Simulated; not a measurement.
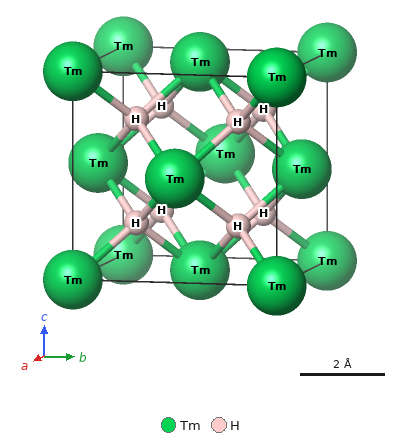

The input geometry (ball-and-stick view of the cell 4 times as large as that of the calculation, set on its symmetry axes, seen slightly off an axis). Near neighbours in the crystal (not all of them lie inside the picture): Tm has 8 H at 2.17 Å; H has 4 Tm at 2.17 Å.

**Run report: TmH$_{2}$, single-point calculation**

- system: TmH$_{2}$ (Fm-3m, 3 atoms in the cell)
- method: DFT, PBE, PAW with the program's default frozen-core files, scalar-relativistic, no spin polarisation

The structure derives from an entry of the Crystallography Open Database. Its volume is 0.96 times that of the source entry. It belongs to a series of runs on one base structure; here: volume scaled by 0.96, no spin polarisation, PAW files.

### The program's output
```
Engine: dft, aarch64-unknown-linux-gnu
Pseudopotentials: kind: paw
Pseudopotential: Tm, paw, valence charge 23, recommended cutoff 420 eV (normal), Tm.paw
Pseudopotential: H, paw, valence charge 1, recommended cutoff 420 eV (normal), H.paw
Functional definition: PBE
  parameter kappa = 0.804
  parameter beta = 0.06672455060314922
  exchange = pbe_x(kappa = kappa, mu = beta*pi^2/3)
  correlation = pbe_c(beta = beta)
Crystal: 3 atoms, lattice volume = 31.649 Å³
Basis set: ecut = 420 eV, 609 PW (Γ), exchange–correlation on 48×48×48 points (8 copies of the dense FFT grid, shifted against one another)
Bands: 17, of which v1, the nominal top of the filled ones, is band 13 counted from 1 (12 counted from 0)
Symmetry: 48 space group operations
Space group: Fm-3m (ITA 225), of the structure as read, at distance tolerance 3.2e-5 Å
k-points: 35 of 729
Non-local potential: Tm, projectors of the file, l = 0: 3, l = 1: 2, l = 2: 2, l = 3: 3
Non-local potential: H, projectors of the file, l = 0: 2, l = 1: 1
PAW form: soft (Blöchl's): semilocal exchange-correlation on the pseudo side does not see the compensation charge
PAW one-centre angular grid: Tm, 590 points (default); XC on 64 Gauss nodes
PAW one-centre angular grid: H, 110 points (default); XC on 64 Gauss nodes
Initial density: superposition of atomic densities (neutral atoms: chi_scale 0, normalization atom), corrected by the library's trained network
Initial wavefunctions: pseudopotential atomic-orbital guess
Functional: x = pbe(κ = 0.804, μ = 0.2195149727645171), c = pbe(β = 0.06672455060314922)
SCF iter   1: F=—  HF=-12944.610732 eV  |F-HF|=—  |Δ(HF+E_count)|=         —  Δρ=9.73e-3  dr2=1.47e-2  ethr=1.77e-3  ⟨swp⟩=6.0  Hψ=3028  notcnv=0
preconditioner: auto → Kerker (q_TF=auto, 2.623 Å⁻¹)  [metal: Δε(μ)=0.002 eV  Ē_g=11.012 eV  σ=0.030 eV  W_gap=0.02  n_scr=14 (ndim 8)  ℏωp=31.7 eV  f_vac=0.000  D(μ)=18.09/eV (n_scr^D=536)]
SCF iter   2: F=—  HF=-12944.611592 eV  |F-HF|=—  |Δ(HF+E_count)|=   8.60e-4  Δρ=3.51e-3  dr2=1.07e-3  ethr=5.87e-5  ⟨swp⟩=2.2  Hψ=1429  notcnv=0
SCF iter   3: F=—  HF=-12944.614250 eV  |F-HF|=—  |Δ(HF+E_count)|=   2.66e-3  Δρ=5.11e-3  dr2=2.82e-3  ethr=4.29e-6  ⟨swp⟩=2.6  Hψ=995  notcnv=0
SCF iter   4: F=—  HF=-12944.611942 eV  |F-HF|=—  |Δ(HF+E_count)|=   2.31e-3  Δρ=4.04e-4  dr2=1.89e-5  ethr=4.29e-6  ⟨swp⟩=1.3  Hψ=639  notcnv=0
SCF iter   5: F=—  HF=-12944.611960 eV  |F-HF|=—  |Δ(HF+E_count)|=   1.75e-5  Δρ=1.87e-4  dr2=6.81e-6  ethr=7.57e-8  ⟨swp⟩=2.2  Hψ=1057  notcnv=0
SCF iter   6: F=—  HF=-12944.612000 eV  |F-HF|=—  |Δ(HF+E_count)|=   4.09e-5  Δρ=1.42e-4  dr2=5.40e-6  ethr=2.72e-8  ⟨swp⟩=2.3  Hψ=1057  notcnv=0
SCF iter   7: F=—  HF=-12944.611999 eV  |F-HF|=—  |Δ(HF+E_count)|=   1.17e-6  Δρ=4.62e-5  dr2=8.17e-7  ethr=2.16e-8  ⟨swp⟩=2.0  Hψ=842  notcnv=0
SCF iter   8: F=-12944.611999 eV  HF=-12944.611999 eV  |F-HF|=5.26e-9  |Δ(HF+E_count)|=   7.13e-8  Δρ=1.68e-5  dr2=8.57e-8  ethr=4.00e-10  ⟨swp⟩=6.0  Hψ=3382  notcnv=0
SCF 1 converged in 8 iterations: F = -12944.611999 eV  dr2 = 8.57e-8
  greatest PAW one-centre occupation: 0.995 electrons in one spin orbital (limit 2), on the Tm atom at site 0 (counted from 0), in its partial waves of l = 0
```

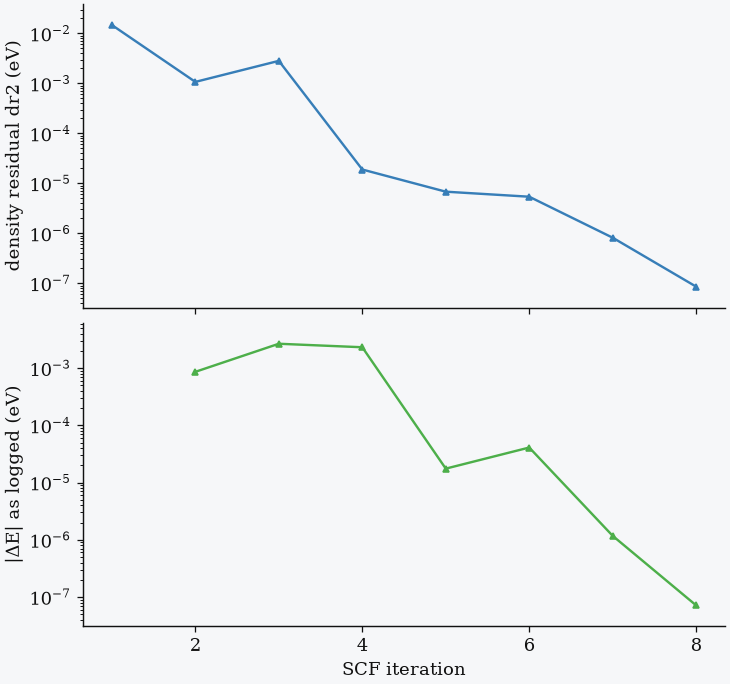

Convergence of the self-consistent field: density residual dr2 and size of the energy change against the SCF iteration. The residual comes down, with one marked jump up, by a factor of about 2.5, at step 3.

```
SCF converged after 8 iterations
Free energy (F): -12944.611999 eV
Harris-Foulkes:  -12944.611999 eV  (|F-HF|=5.26e-9)
Internal energy: -12944.552675 eV  (E = F + TS)
E sigma→0 (E₀):  -12944.582337 eV
Entropy (-TS):   -0.059325 eV (-19.775 meV/atom)
Fermi energy:    12.024886 eV
--- Per-component energies (eV) ---
  E_band       = 46.628425
  E_kinetic    = 389.916966
  E_local      = -5979.959000  (includes V_loc(G=0)·N_el)
  E_nonlocal   = 1483.709437
  E_hartree    = 2508.912311
  E_xc         = -188.707618
  E_vxc        = -224.770173  (∫ρ·V_xc dr)
  E_paw        = -7558.632158  (= ΣΔE_a)
  E_vpaw       = -640.109263  (= ΣTr[D̂ρ^β])
  E_aug_tail   = -0.002486  (compensation charges beyond the density's cutoff)
  E_ewald      = -3599.790127
  E_smearing   = -0.059325  (= −TS)
  E_closure    = -0.000000  (closes the sum)
  Σ components = -12944.611999   (vs F -12944.611999, Δ=0.00e0)
--- Forces (eV/Å), atoms counted from 1 ---
  atom   1  Tm    -0.00000000     0.00000000    -0.00000000
  atom   2  H     -0.00000000     0.00000000     0.00000000
  atom   3  H     -0.00000000     0.00000000    -0.00000000
  max |Σ_I F_I| component: 3.61e-20 eV/Å
--- Stress (GPa, compression-positive) ---
        9.658618      -0.000000       0.000000
        0.000000       9.658618       0.000000
       -0.000000      -0.000000       9.658618
  P = ⅓ Tr σ = 9.6586 GPa (96.586 kbar)
--- Band table (eV; the first three rows and the last of 35) ---
  k-point 0: bands = ["-37.3019", "-10.3738", "-10.3738", "-10.3738", "3.8850", "10.2833", "11.8476", "11.8476", "11.8476", "11.9585", "11.9585", "11.9585", "13.5289", "14.8103", "14.8103", "14.8103", "17.9292"]
  k-point 1: bands = ["-37.2972", "-10.4609", "-10.3836", "-10.3836", "4.1926", "9.9849", "11.8370", "11.8564", "11.8564", "11.9346", "11.9346", "11.9591", "12.7668", "14.9853", "14.9853", "16.2113", "17.7130"]
  k-point 2: bands = ["-37.2853", "-10.6729", "-10.4083", "-10.4083", "4.9913", "9.3315", "11.8118", "11.8676", "11.8676", "11.9003", "11.9003", "11.9605", "12.2466", "15.2344", "15.2344", "17.6056", "17.6056"]
  k-point 34: bands = ["-37.2492", "-10.8733", "-10.7788", "-10.5876", "8.1354", "8.2133", "11.7151", "11.7904", "11.8266", "11.8319", "11.9012", "11.9891", "11.9955", "12.3255", "15.6171", "19.2387", "19.7640"]
```

The run was set up as follows.

### Input file
```yaml
crystal:
  lattice:
    - [0.0, 2.5106038917, 2.5106038917]
    - [2.5106038917, 0.0, 2.5106038917]
    - [2.5106038917, 2.5106038917, 0.0]
  atoms:
    - { symbol: Tm, position: [0.0, 0.0, 0.0] }
    - { symbol: H, position: [0.25, 0.25, 0.25] }
    - { symbol: H, position: [0.75, 0.75, 0.75] }
kpoints:
  mp_grid: { grid: [9, 9, 9] }
scf:
  occupations: { method: fermi_dirac, width: 0.03 }
hamiltonian:
  xc: pbe
  pseudopotentials: { kind: paw }
output:
  forces: true
  stress: true
  eigenvalues: true
```

Launched with:
```bash
dft run input.yaml --threads 2 --pin off --max-ram 6144MiB --backend cpu --events-out ev --progress --plain --runs-dir out
```

### Results in brief

| quantity | value |
| --- | --- |
| outcome | converged |
| space group (tolerance 0.01 Å) | Fm-3m (225) |
| electrons treated | 25 |
| free energy | −12944.6120 eV |
| Fermi energy | 12.025 eV |
| pressure | 9.66 GPa |
| largest force (length of the vector) | under 0.001 eV/Å |
| hardware | 2 threads of Arm Neoverse V2, 24 GiB of memory available, shared host |
| wall time | 0.75 s (CPU time 1.3 s) |
| peak memory | 0.28 GiB |

The f shell of Tm is treated without spin polarisation, U or localised f states, so volume, moduli and energies can differ much from those of the real material. The cell is under a pressure of 9.7 GPa at this level, so it is not at its equilibrium volume.
